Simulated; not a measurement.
# CH₂N (quartet): one geometry, many settings

What do other methods and options give for CH₂N (quartet) at this geometry, and how long do they take?

The runs use an electronic-structure code, Gaussian basis; the settings change from run to run.

25 further runs of the same task are left out: 11 that didn't finish, 14 set aside as unsound or not needed. Runs told in other sessions of the task aren't counted.

### Step 1. The geometry

The geometry is a PBE0/def2-TZVP stationary point (not a proven minimum) of the parent state, kept for this charge and spin.

4 atoms, charge 0, spin multiplicity 4.

Atoms are counted from 1 here; the program's logs count them from 0.

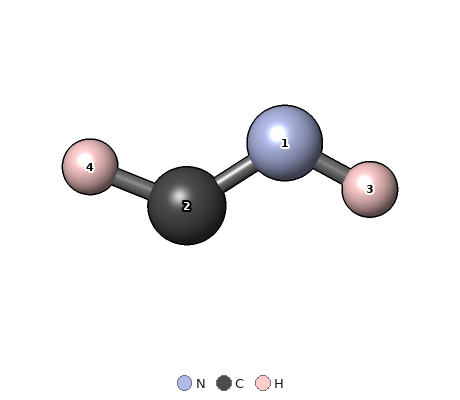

The structure; nitrogen light blue, carbon dark grey, hydrogen pink; atoms are numbered from 1 in the order of the file.

### Step 2. CASCI(7,5)/6-31G

in.yaml reads:

```yaml
crystal:
  periodic: [false, false, false]
  atoms:
    - {symbol: N, position_ang: [0.000000, -0.172031, 0.548148]}
    - {symbol: C, position_ang: [0.000000, 0.195022, -0.621447]}
    - {symbol: H, position_ang: [0.000000, 0.535251, 1.282826]}
    - {symbol: H, position_ang: [0.000000, -0.468538, -1.494872]}
basis:
  gaussian: {orbitals: 6-31G}
magnetization: {spin_polarized: false, initial_magnetization: 3}
hamiltonian: {pseudopotentials: {relativity: scalar}}
correlation: {active_space: {window: {electrons: 7, orbitals: 5}, fixed_orbitals: true}}
scf: {lower_state_search: full}
output: {forces: true}
```

The run is started by

```
> dft run in.yaml --threads 1 --pin off --events-out ev --progress --plain --max-ram 2393MiB
```

Standard output:

```text
Functional definition: HF
  name "HF"
  cite "Fock, Z. Phys. 61, 126 (1930) doi:10.1007/BF01340294"
  parent pbe
  exchange = exact_x
  correlation = 0
323 factors; integrals over basis functions are off by at most 2.7e-4 eV
mean field evaluation 1: about -2536.0903 eV, gradient 1.3e1 eV
mean field evaluation 2: about -2536.0944 eV, gradient 1.3e1 eV
mean field evaluation 4: about -2537.1320 eV, gradient 1.0e0 eV
mean field evaluation 8: about -2537.1504 eV, gradient 1.9e-4 eV
mean field evaluation 16: about -2536.5825 eV, gradient 5.5e-6 eV
mean field evaluation 32: about -2537.1456 eV, gradient 3.7e-1 eV
mean field evaluation 64: about -2452.4907 eV, gradient 1.1e2 eV
mean field evaluation 96: about -2536.9510 eV, gradient 3.4e0 eV
mean field evaluation 128: about -2537.1504 eV, gradient 1.0e-6 eV
mean field -2537.15040433 eV, -93.2385576170 hartree, gradient 3.7e-6 eV, S^2 3.750000; 11 other end points of the search recorded, 0 dependent functions left out
reference -2537.15040433 eV, -93.2385576170 hartree; 9, 6 occupied and 13, 16 virtual orbitals, 323 factors
state -2537.15042780 eV, -93.2385584792 hartree
the calculation of the forces begins
Total energy: -2537.15042780 eV, -93.2385584792 hartree
Relativity: scalar
Atom 0 at     0.000000    -0.172031     0.548148 Å, force     0.000000    -4.104218    16.628258 eV/Å
Atom 1 at     0.000000     0.195022    -0.621447 Å, force     0.000000     4.064204   -16.955803 eV/Å
Atom 2 at     0.000000     0.535251     1.282826 Å, force    -0.000000    -0.630224    -0.263993 eV/Å
Atom 3 at     0.000000    -0.468538    -1.494872 Å, force    -0.000000     0.670237     0.591539 eV/Å
Dipole moment:    -0.000000     0.235609     0.101944 e Å
```

Wall time 0.3 s (1 thread of AMD EPYC 9B14, shared host).

From the report: 4 determinants; active occupations 2.00, 2.00, 1.00, 1.00, 1.00.

### Step 3. NEVPT2(3,5)/cc-pVDZ

in.yaml reads:

```yaml
crystal:
  periodic: [false, false, false]
  atoms:
    - {symbol: N, position_ang: [0.000000, -0.172031, 0.548148]}
    - {symbol: C, position_ang: [0.000000, 0.195022, -0.621447]}
    - {symbol: H, position_ang: [0.000000, 0.535251, 1.282826]}
    - {symbol: H, position_ang: [0.000000, -0.468538, -1.494872]}
basis:
  gaussian: {orbitals: cc-pVDZ}
magnetization: {spin_polarized: false, initial_magnetization: 3}
correlation: {method: sc_nevpt2, electrons: valence, active_space: {window: {electrons: 3, orbitals: 5}, states: [{multiplicity: 4, weights: [0.5, 0.5, 0.5, 1]}]}}
```

Same command.

Standard output (excerpt; [...] marks lines left out):

```text
Functional definition: HF
  name "HF"
  cite "Fock, Z. Phys. 61, 126 (1930) doi:10.1007/BF01340294"
  parent pbe
[...]
701 factors; integrals over basis functions are off by at most 1.5e-7 eV
[...]
mean field -2537.39285138 eV, -93.2474673815 hartree, gradient 2.5e-6 eV, S^2 3.750000; 6 other end points of the search recorded, 0 dependent functions left out
reference -2537.39285138 eV, -93.2474673815 hartree; 9, 6 occupied and 29, 32 virtual orbitals, 701 factors
state -2536.57571177 eV, -93.2174380546 hartree
state -2532.26314430 eV, -93.0589541234 hartree
state -2531.00416461 eV, -93.0126874731 hartree
state -2530.06541164 eV, -92.9781889380 hartree
state -2536.57571177 eV, -93.2174380546 hartree; corrected -2543.77506623 eV, -93.4820094515 hartree
state -2532.26314430 eV, -93.0589541234 hartree; corrected -2539.21493984 eV, -93.3144278975 hartree
state -2531.00416461 eV, -93.0126874731 hartree; corrected -2537.76106772 eV, -93.2609990823 hartree
state -2530.06541164 eV, -92.9781889380 hartree; corrected -2536.95949827 eV, -93.2315419485 hartree
Total energy: -2538.93401407 eV, -93.3041040657 hartree
```

It took 0.63 s on 1 thread of AMD EPYC 9B14, shared host.

From the report: 4 determinants; active occupations (of the averaged states) 1.00, 0.60, 0.60, 0.60, 0.20.

### Step 4. HF (ROHF)/def2-mTZVP

in.yaml reads:

```yaml
crystal:
  periodic: [false, false, false]
  atoms:
    - {symbol: N, position_ang: [0.000000, -0.172031, 0.548148]}
    - {symbol: C, position_ang: [0.000000, 0.195022, -0.621447]}
    - {symbol: H, position_ang: [0.000000, 0.535251, 1.282826]}
    - {symbol: H, position_ang: [0.000000, -0.468538, -1.494872]}
basis:
  gaussian: {orbitals: def2-mTZVP}
magnetization: {spin_polarized: false, initial_magnetization: 3}
hamiltonian: {xc: hf}
accuracy: high
output: {forces: true, orbitals: {seedname: orbitals}}
```

The command is unchanged.

Standard output (excerpt; [...] marks lines left out):

```text
Functional definition: HF
  name "HF"
  cite "Fock, Z. Phys. 61, 126 (1930) doi:10.1007/BF01340294"
  parent pbe
[...]
837 factors; integrals over basis functions are off by at most 3.3e-9 eV
[...]
mean field -2537.94424637 eV, -93.2677307737 hartree, gradient 1.3e-8 eV, S^2 3.750000; 3 other end points of the search recorded, 0 dependent functions left out
[...]
reference -2537.94424637 eV, -93.2677307737 hartree; 9, 6 occupied and 35, 38 virtual orbitals, 837 factors
Total energy: -2537.94424637 eV, -93.2677307737 hartree
Atom 0 at     0.000000    -0.172031     0.548148 Å, force     0.000000    -4.271076    15.338210 eV/Å
Atom 1 at     0.000000     0.195022    -0.621447 Å, force    -0.000000     4.127264   -15.305268 eV/Å
Atom 2 at     0.000000     0.535251     1.282826 Å, force    -0.000000    -0.408889    -0.646284 eV/Å
Atom 3 at     0.000000    -0.468538    -1.494872 Å, force    -0.000000     0.552701     0.613342 eV/Å
Dipole moment:    -0.000000     0.173060     0.146025 e Å
```

It took 0.57 s on 1 thread of AMD EPYC 9B14, shared host.

### Step 5. CCSDT/cc-pVDZ

in.yaml: that of step 4 with these lines changed.

```diff
@@ -8,6 +8,6 @@
 basis:
-  gaussian: {orbitals: def2-mTZVP}
+  gaussian: {orbitals: cc-pVDZ}
 magnetization: {spin_polarized: false, initial_magnetization: 3}
-hamiltonian: {xc: hf}
-accuracy: high
-output: {forces: true, orbitals: {seedname: orbitals}}
+hamiltonian: {xc: {name: PBE}}
+correlation: {method: ccsdt, electrons: valence}
+scf: {lower_state_search: off}
```

Launched as before.

Standard output (excerpt; [...] marks lines left out):

```text
Functional definition: PBE
  name "PBE"
  cite "Perdew, Burke & Ernzerhof, Phys. Rev. Lett. 77, 3865 (1996) doi:10.1103/PhysRevLett.77.3865"
  parent pbe
[...]
701 factors; integrals over basis functions are off by at most 1.5e-7 eV
[...]
mean field -2547.96924151 eV, -93.6361425501 hartree, gradient 5.3e-6 eV, S^2 3.750000; 0 other end points of the search recorded, 0 dependent functions left out
2 core orbitals not correlated: weight in the atoms' cores, before any rotation towards them, 1.000 or more for the frozen orbitals, at most 0.000 for the correlated occupied ones
reference -2537.04192088 eV, -93.2345709237 hartree; 7, 4 occupied and 29, 32 virtual orbitals, 701 factors
second order -6.15459329 eV of doubles, -0.35545282 eV of singles
cycle   1  -6.94491645 eV  change   -4.3e-1 eV  update   5.4e-2
[...]
cycle  17  -7.30561868 eV  change   -7.2e-7 eV  update   8.7e-7
Total energy: -2544.34753957 eV, -93.5030474583 hartree
Checks for a lower state left out: stability, starts, cluster_reference, orbital_swaps, neighbouring_geometries, increment
```

It took 5.5 s on 1 thread of AMD EPYC 9B14, shared host.

From the report: correlation -7.3056 eV; T1 0.022; largest double amplitude 0.02. The orbitals are Kohn-Sham ones, so correlation energy and T1 don't compare with those on Hartree-Fock orbitals.

### Step 6. CCSDT on ROHF/cc-pVDZ

in.yaml: that of step 5 with these lines changed.

```diff
@@ -10,4 +10,2 @@
 magnetization: {spin_polarized: false, initial_magnetization: 3}
-hamiltonian: {xc: {name: PBE}}
 correlation: {method: ccsdt, electrons: valence}
-scf: {lower_state_search: off}
```

Launched as before.

Standard output (excerpt; [...] marks lines left out):

```text
Functional definition: HF
  name "HF"
  cite "Fock, Z. Phys. 61, 126 (1930) doi:10.1007/BF01340294"
  parent pbe
[...]
701 factors; integrals over basis functions are off by at most 1.5e-7 eV
[...]
mean field -2537.39285138 eV, -93.2474673815 hartree, gradient 2.5e-6 eV, S^2 3.750000; 6 other end points of the search recorded, 0 dependent functions left out
[...]
determinant -2537.39285138 eV, -93.2474673815 hartree, with singles and doubles -2544.23398523 eV, -93.4988744136 hartree
determinant -2536.59479986 eV, -93.2181395290 hartree, with singles and doubles -2543.41078953 eV, -93.4686225296 hartree
2 core orbitals not correlated: weight in the atoms' cores, before any rotation towards them, 1.000 or more for the frozen orbitals, at most 0.000 for the correlated occupied ones
reference -2537.39285138 eV, -93.2474673815 hartree; 7, 4 occupied and 29, 32 virtual orbitals, 701 factors
second order -5.87456511 eV of doubles, -0.15185631 eV of singles
cycle   1  -6.60056298 eV  change   -5.7e-1 eV  update   6.1e-2
[...]
cycle  18  -6.99756523 eV  change   -5.4e-9 eV  update   7.0e-7
Total energy: -2544.39041661 eV, -93.5046231606 hartree
```

Run time: 6.5 s. Hardware: 1 thread of AMD EPYC 9B14, shared host.

From the report: correlation -6.9976 eV; T1 0.024; largest double amplitude 0.02.

### Step 7. CCSDT/def2-SVP

in.yaml: that of step 6 with these lines changed.

```diff
@@ -8,4 +8,6 @@
 basis:
-  gaussian: {orbitals: cc-pVDZ}
-magnetization: {spin_polarized: false, initial_magnetization: 3}
+  gaussian: {orbitals: def2-SVP, point_charges: [{charge: 1.00, position_ang: [4.660, 0.783, -0.755]}]}
+magnetization: {spin_polarized: true, initial_magnetization: 3}
+hamiltonian: {xc: {name: r2SCAN}, pseudopotentials: {relativity: scalar}}
 correlation: {method: ccsdt, electrons: valence}
+scf: {lower_state_search: off}
```

Launched as before.

Standard output (excerpt; [...] marks lines left out):

```text
Functional definition: r2SCAN
  name "r2SCAN"
  cite "Furness, Kaplan, Ning, Perdew & Sun, J. Phys. Chem. Lett. 11, 8208 (2020) doi:10.1021/acs.jpclett.0c02405"
  cite "Furness, Kaplan, Ning, Perdew & Sun, J. Phys. Chem. Lett. 11, 9248 (2020) doi:10.1021/acs.jpclett.0c03077"
  parent r2scan
[...]
707 factors; integrals over basis functions are off by at most 1.5e-7 eV
[...]
mean field -2549.20378893 eV, -93.6815113307 hartree, gradient 3.6e-6 eV, S^2 3.760122; 0 other end points of the search recorded, 0 dependent functions left out
2 core orbitals not correlated: weight in the atoms' cores, before any rotation towards them, 1.000 or more for the frozen orbitals, at most 0.000 for the correlated occupied ones
reference -2536.39028824 eV, -93.2106238657 hartree; 7, 4 occupied and 29, 32 virtual orbitals, 707 factors
second order -6.03453703 eV of doubles, -0.13447011 eV of singles
cycle   1  -6.60952087 eV  change   -4.4e-1 eV  update   5.2e-2
[...]
cycle  20  -6.96392157 eV  change    1.0e-6 eV  update   1.1e-6
Total energy: -2543.35420981 eV, -93.4665432631 hartree
Relativity: scalar
Checks for a lower state left out: stability, starts, cluster_reference, orbital_swaps, neighbouring_geometries, increment
```

It took 14 s on 1 thread of AMD EPYC 9B14, shared host; peak memory 0.26 GiB.

From the report: ⟨S²⟩ of the determinant 3.760 (pure quartet: 3.75); correlation -6.9639 eV; T1 0.011; largest double amplitude 0.02. The orbitals are Kohn-Sham ones, so correlation energy and T1 don't compare with those on Hartree-Fock orbitals.

### Step 8. The runs in one table

Where basis and cores are those of an earlier UCCSDT(Q)/cc-pVDZ run (-2544.4006 eV), and the records show the same count of frozen orbitals and kind of state, the miss against it is given; a blank cell means that this couldn't be shown.

| level | correlated | functions | energy (eV) | from UCCSDT(Q) (meV) | time |
| --- | --- | --- | --- | --- | --- |
| CASCI(7,5)/6-31G (relativity set) |  | 22 | -2537.1504 |  | 0.3 s |
| NEVPT2(3,5)/cc-pVDZ (mean of several states) | valence | 38 | -2538.9340 |  | 0.63 s |
| HF (ROHF)/def2-mTZVP |  | 44 | -2537.9442 |  | 0.57 s |
| CCSDT/cc-pVDZ (on PBE orbitals) | valence | 38 | -2544.3475 | 53.0 | 5.5 s |
| CCSDT on ROHF/cc-pVDZ | valence | 38 | -2544.3904 | 10.2 | 6.5 s |
| CCSDT/def2-SVP (beside a point charge, on r2SCAN orbitals, relativity set) | valence | 38 | -2543.3542 |  | 14 s |

### Step 9. Summary of results

| quantity | value |
| --- | --- |
| runs | 6 |
| quickest | CASCI(7,5)/6-31G (relativity set), 0.3 s |
| slowest | CCSDT/def2-SVP (beside a point charge, on r2SCAN orbitals, relativity set), 14 s |

**Reading.** Total energies in different bases, with other cores or another treatment of relativity can't be set against each other. CCSDT/def2-SVP (beside a point charge, on r2SCAN orbitals, relativity set) took 47 times as long as CASCI(7,5)/6-31G (relativity set); the jobs differ in more than the method. Among the correlated runs with a miss given, it spans +10 to +53 meV. Cores frozen from Kohn-Sham orbitals shift the total energy.
